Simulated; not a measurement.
# Geometry relaxation of C4H11Sn (part 1 of 2)

- system: C4H11Sn, multiplicity 2
- method: UKS PBE0-D4/def2-TZVP

Figures and captions count atoms from 1; the log counts them from 0 in places.

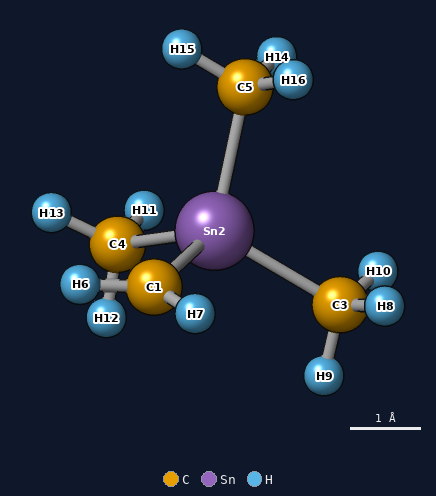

**Figure 1.** The structure as given in the input (ball-and-stick view, seen at a tilt; atoms are numbered from 1 in the order of the input). Sticks mark near contacts.

**The input**
```yaml
crystal:
  periodic: [false, false, false]
  atoms:
    - {symbol: C, position_ang: [-0.687253, -1.085619, 1.465636]}
    - {symbol: Sn, position_ang: [0.476832, -0.248717, -0.102524]}
    - {symbol: C, position_ang: [-0.758568, -0.066812, -1.843809]}
    - {symbol: C, position_ang: [1.204265, 1.662248, 0.533509]}
    - {symbol: C, position_ang: [2.124606, -1.565328, -0.514729]}
    - {symbol: H, position_ang: [-0.475439, -0.905093, 2.516743]}
    - {symbol: H, position_ang: [-1.468031, -1.821705, 1.290273]}
    - {symbol: H, position_ang: [-1.243197, -1.018218, -2.067982]}
    - {symbol: H, position_ang: [-1.523086, 0.691790, -1.672940]}
    - {symbol: H, position_ang: [-0.156507, 0.228521, -2.704292]}
    - {symbol: H, position_ang: [1.881181, 2.076085, -0.215190]}
    - {symbol: H, position_ang: [0.366923, 2.347719, 0.668729]}
    - {symbol: H, position_ang: [1.743569, 1.568661, 1.477176]}
    - {symbol: H, position_ang: [2.733840, -1.155360, -1.321791]}
    - {symbol: H, position_ang: [2.747100, -1.679670, 0.373309]}
    - {symbol: H, position_ang: [1.756892, -2.547146, -0.814886]}
basis:
  gaussian: {orbitals: def2-TZVP}
magnetization: {spin_polarized: true, initial_magnetization: 1}
hamiltonian: {xc: pbe0, dispersion: d4}
relax: {f_tol: 0.005, max_steps: 200}
```

Hardware: 4 CPU threads, shared host.

Run as:
```bash
dft run in.yaml --threads 4 --pin off --events-out ev --progress --plain --max-ram 66560MiB --backend cuda --devices 0, --max-vram 37GiB
```

**The program's output**
```
Functional definition: PBE0
  name "PBE0"
  cite "Adamo & Barone, J. Chem. Phys. 110, 6158 (1999) doi:10.1063/1.478522"
  cite "Perdew, Burke & Ernzerhof, Phys. Rev. Lett. 77, 3865 (1996) doi:10.1103/PhysRevLett.77.3865"
  parent pbe
  parameter a = 0.25
  parameter kappa = 0.804
  parameter beta = 0.06672455060314922
  exchange = (1 - a)*pbe_x(kappa = kappa, mu = beta*pi^2/3) + a*exact_x
  correlation = pbe_c(beta = beta)
1665 factors; their error is unknown
mean field evaluation 1: about -10136.9504 eV, gradient 6.1e1 eV
mean field evaluation 2: about -10132.6857 eV, gradient 6.4e1 eV
mean field evaluation 4: about -10153.6356 eV, gradient 2.4e0 eV
mean field evaluation 8: about -10153.6558 eV, gradient 4.7e-2 eV
mean field evaluation 16: about -10153.7063 eV, gradient 1.9e-4 eV
mean field -10153.70633991 eV, -373.1418255622 hartree, gradient 2.0e-5 eV, S^2 0.755500; 0 other end points of the search recorded, 0 dependent functions left out
the calculation of the forces begins
reference -10153.70637842 eV, -373.1418269775 hartree; 29, 28 occupied and 211, 212 virtual orbitals, 1665 factors
relax step   1: F+E_penalty+E_count = -10153.98841608 eV  Δ(F+E_penalty+E_count) = +0.000e0 eV  max|allowed force component| = 1.607e-1 eV/Å  Δτ_max = 0.0000 Å  (32 SCF iters, accepted)
these checks for a lower state are left out or cut short: starts, cluster_reference, orbital_swaps, neighbouring_geometries, increment
1665 factors; their error is unknown
mean field -10153.65992324 eV, -373.1401197813 hartree, gradient 3.7e-5 eV, S^2 0.755423; 0 other end points of the search recorded, 0 dependent functions left out
the calculation of the forces begins
reference -10153.65996177 eV, -373.1401211971 hartree; 29, 28 occupied and 211, 212 virtual orbitals, 1665 factors
relax step   2: F+E_penalty+E_count = -10153.94184334 eV  Δ(F+E_penalty+E_count) = +4.657e-2 eV  max|allowed force component| = 9.697e-1 eV/Å  Δτ_max = 0.1505 Å  (34 SCF iters, rejected (line search))
these checks for a lower state are left out or cut short: starts, cluster_reference, orbital_swaps, neighbouring_geometries, increment
1665 factors; their error is unknown
mean field evaluation 32: about -10153.7105 eV, gradient 1.9e-5 eV
mean field -10153.71049057 eV, -373.1419780962 hartree, gradient 1.9e-5 eV, S^2 0.755489; 0 other end points of the search recorded, 0 dependent functions left out
the calculation of the forces begins
reference -10153.71052908 eV, -373.1419795115 hartree; 29, 28 occupied and 211, 212 virtual orbitals, 1665 factors
relax step   3: F+E_penalty+E_count = -10153.99255495 eV  Δ(F+E_penalty+E_count) = -4.139e-3 eV  max|allowed force component| = 4.885e-2 eV/Å  Δτ_max = 0.0360 Å  (35 SCF iters, accepted)
these checks for a lower state are left out or cut short: starts, cluster_reference, orbital_swaps, neighbouring_geometries, increment
1665 factors; their error is unknown
mean field -10153.71041992 eV, -373.1419754999 hartree, gradient 2.2e-5 eV, S^2 0.755474; 0 other end points of the search recorded, 0 dependent functions left out
the calculation of the forces begins
reference -10153.71045841 eV, -373.1419769145 hartree; 29, 28 occupied and 211, 212 virtual orbitals, 1665 factors
relax step   4: F+E_penalty+E_count = -10153.99259981 eV  Δ(F+E_penalty+E_count) = -4.486e-5 eV  max|allowed force component| = 2.740e-2 eV/Å  Δτ_max = 0.0373 Å  (33 SCF iters, accepted)
these checks for a lower state are left out or cut short: starts, cluster_reference, orbital_swaps, neighbouring_geometries, increment
1665 factors; their error is unknown
mean field -10153.71080865 eV, -373.1419897856 hartree, gradient 1.6e-5 eV, S^2 0.755474; 0 other end points of the search recorded, 0 dependent functions left out
the calculation of the forces begins
reference -10153.71084714 eV, -373.1419912000 hartree; 29, 28 occupied and 211, 212 virtual orbitals, 1665 factors
relax step   5: F+E_penalty+E_count = -10153.99297605 eV  Δ(F+E_penalty+E_count) = -3.762e-4 eV  max|allowed force component| = 2.840e-2 eV/Å  Δτ_max = 0.0179 Å  (33 SCF iters, accepted)
these checks for a lower state are left out or cut short: starts, cluster_reference, orbital_swaps, neighbouring_geometries, increment
1665 factors; their error is unknown
mean field -10153.71104056 eV, -373.1419983081 hartree, gradient 1.5e-5 eV, S^2 0.755475; 0 other end points of the search recorded, 0 dependent functions left out
the calculation of the forces begins
reference -10153.71107905 eV, -373.1419997224 hartree; 29, 28 occupied and 211, 212 virtual orbitals, 1665 factors
relax step   6: F+E_penalty+E_count = -10153.99319730 eV  Δ(F+E_penalty+E_count) = -2.213e-4 eV  max|allowed force component| = 2.055e-3 eV/Å  Δτ_max = 0.0158 Å  (34 SCF iters, accepted)
these checks for a lower state are left out or cut short: starts, cluster_reference, orbital_swaps, neighbouring_geometries, increment
1665 factors; their error is unknown
mean field -10153.71109492 eV, -373.1420003056 hartree, gradient 1.4e-5 eV, S^2 0.755476; 0 other end points of the search recorded, 0 dependent functions left out
the calculation of the forces begins
reference -10153.71113340 eV, -373.1420017198 hartree; 29, 28 occupied and 211, 212 virtual orbitals, 1665 factors
relax step   7: F+E_penalty+E_count = -10153.99324615 eV  Δ(F+E_penalty+E_count) = -4.885e-5 eV  max|allowed force component| = 6.276e-3 eV/Å  Δτ_max = 0.0149 Å  (33 SCF iters, accepted)
these checks for a lower state are left out or cut short: starts, cluster_reference, orbital_swaps, neighbouring_geometries, increment
1665 factors; their error is unknown
mean field evaluation 64: about -10153.7108 eV, gradient 3.1e-1 eV
mean field -10153.71111166 eV, -373.1420009209 hartree, gradient 1.4e-5 eV, S^2 0.755476; 0 other end points of the search recorded, 0 dependent functions left out
the calculation of the forces begins
reference -10153.71115014 eV, -373.1420023351 hartree; 29, 28 occupied and 211, 212 virtual orbitals, 1665 factors
relax step   8: F+E_penalty+E_count = -10153.99326136 eV  Δ(F+E_penalty+E_count) = -1.521e-5 eV  max|allowed force component| = 8.121e-3 eV/Å  Δτ_max = 0.0088 Å  (33 SCF iters, accepted)
these checks for a lower state are left out or cut short: starts, cluster_reference, orbital_swaps, neighbouring_geometries, increment
1665 factors; their error is unknown
mean field -10153.71112273 eV, -373.1420013279 hartree, gradient 1.6e-5 eV, S^2 0.755476; 0 other end points of the search recorded, 0 dependent functions left out
the calculation of the forces begins
reference -10153.71116121 eV, -373.1420027420 hartree; 29, 28 occupied and 211, 212 virtual orbitals, 1665 factors
relax step   9: F+E_penalty+E_count = -10153.99327146 eV  Δ(F+E_penalty+E_count) = -1.010e-5 eV  max|allowed force component| = 6.390e-3 eV/Å  Δτ_max = 0.0068 Å  (26 SCF iters, accepted)
these checks for a lower state are left out or cut short: starts, cluster_reference, orbital_swaps, neighbouring_geometries, increment
1665 factors; their error is unknown
mean field -10153.71111669 eV, -373.1420011057 hartree, gradient 1.4e-5 eV, S^2 0.755476; 0 other end points of the search recorded, 0 dependent functions left out
the calculation of the forces begins
reference -10153.71115517 eV, -373.1420025197 hartree; 29, 28 occupied and 211, 212 virtual orbitals, 1665 factors
relax step  10: F+E_penalty+E_count = -10153.99326502 eV  Δ(F+E_penalty+E_count) = +6.441e-6 eV  max|allowed force component| = 9.660e-3 eV/Å  Δτ_max = 0.0098 Å  (34 SCF iters, rejected (line search))
these checks for a lower state are left out or cut short: starts, cluster_reference, orbital_swaps, neighbouring_geometries, increment
1665 factors; their error is unknown
mean field -10153.71112862 eV, -373.1420015444 hartree, gradient 1.9e-5 eV, S^2 0.755476; 0 other end points of the search recorded, 0 dependent functions left out
the calculation of the forces begins
reference -10153.71116710 eV, -373.1420029584 hartree; 29, 28 occupied and 211, 212 virtual orbitals, 1665 factors
relax step  11: F+E_penalty+E_count = -10153.99327732 eV  Δ(F+E_penalty+E_count) = -5.862e-6 eV  max|allowed force component| = 1.481e-3 eV/Å  Δτ_max = 0.0048 Å  (26 SCF iters, accepted)
1665 factors; their error is unknown
mean field evaluation 96: about -10153.6604 eV, gradient 1.2e-1 eV
```

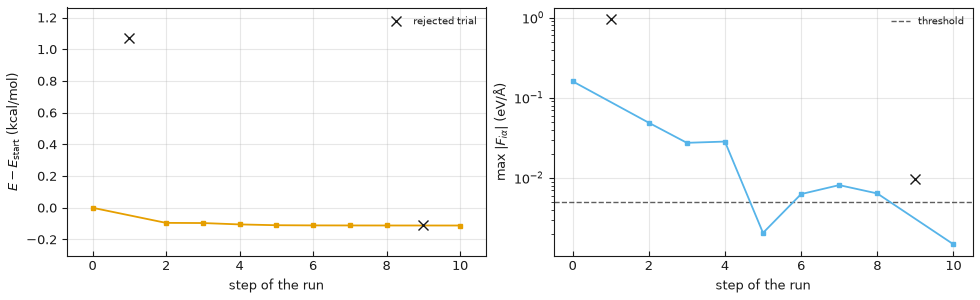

**Figure 2.** Progress of the relaxation, step by step (the first geometry is step 0 here and step 1 in the log).

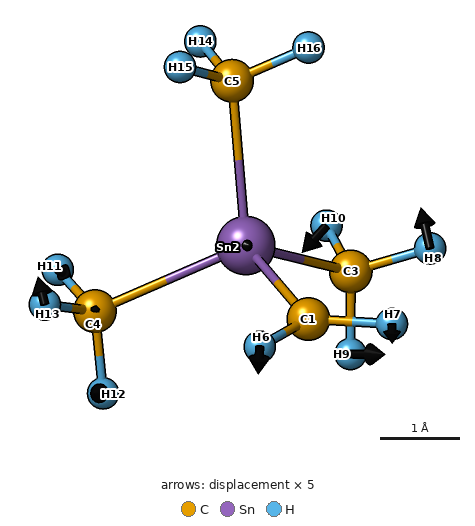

**Figure 3.** The starting structure with the displacements as black arrows, magnified 5 times (ball-and-stick view, seen at a tilt). The two geometries are laid on each other by the best rigid fit. After 10 geometry steps the energy has fallen by 0.11 kcal/mol. The largest force component goes from 0.16 to 0.0015 eV/Å. The line search rejected the trial steps at points 1, 9 (counted from 0) and went back. The largest moves after the best rigid fit, 0.11 Å, are those of H8 and H9. Largest moves by element: H 0.11 Å, Sn 0.02 Å, C 0.02 Å. Distances before and after: C1–Sn2 2.125 → 2.115 Å. (Atoms are counted from 1 in the order of the input.)

```
mean field -10153.71112862 eV, -373.1420015444 hartree, gradient 2.8e-5 eV, S^2 0.755476; 1 other end points of the search recorded, 0 dependent functions left out
the calculation of the forces begins
reference -10153.71116710 eV, -373.1420029584 hartree; 29, 28 occupied and 211, 212 virtual orbitals, 1665 factors
Total energy: -10153.99331580 eV, -373.1523717318 hartree
Atom 0 at    -0.695918    -1.083421     1.475099 Å, force    -0.000916    -0.001481    -0.000918 eV/Å
Atom 1 at     0.471239    -0.265854    -0.088086 Å, force    -0.000459    -0.000069    -0.000260 eV/Å
Atom 2 at    -0.751429    -0.074635    -1.840394 Å, force    -0.000933    -0.000180    -0.001179 eV/Å
Atom 3 at     1.213965     1.648700     0.531355 Å, force     0.000682     0.000106    -0.000123 eV/Å
Atom 4 at     2.127469    -1.565534    -0.519345 Å, force     0.000304     0.000276    -0.000275 eV/Å
Atom 5 at    -0.525519    -0.845738     2.521302 Å, force     0.000144     0.000379     0.000671 eV/Å
Atom 6 at    -1.506044    -1.785260     1.298032 Å, force     0.000799     0.000963     0.000249 eV/Å
Atom 7 at    -1.151905    -1.047827    -2.128351 Å, force     0.000607     0.001003     0.000440 eV/Å
Atom 8 at    -1.584377     0.602954    -1.648901 Å, force     0.000572    -0.000417    -0.000062 eV/Å
Atom 9 at    -0.162953     0.318945    -2.670563 Å, force    -0.000218    -0.000390     0.000950 eV/Å
Atom 10 at     1.843766     2.079830    -0.248267 Å, force    -0.000327     0.000142     0.000459 eV/Å
Atom 11 at     0.385883     2.330319     0.729577 Å, force     0.000204    -0.000291    -0.000069 eV/Å
Atom 12 at     1.807580     1.546239     1.441012 Å, force    -0.000289     0.000093    -0.000341 eV/Å
```

The PBE0-D4/def2-TZVP relaxation behind this (16 atoms in its input) took 12 s of wall time on one NVIDIA H100 GPU, with 4 threads of AMD EPYC 7R13. The machine and GPU were shared with other jobs. The program was a development build.
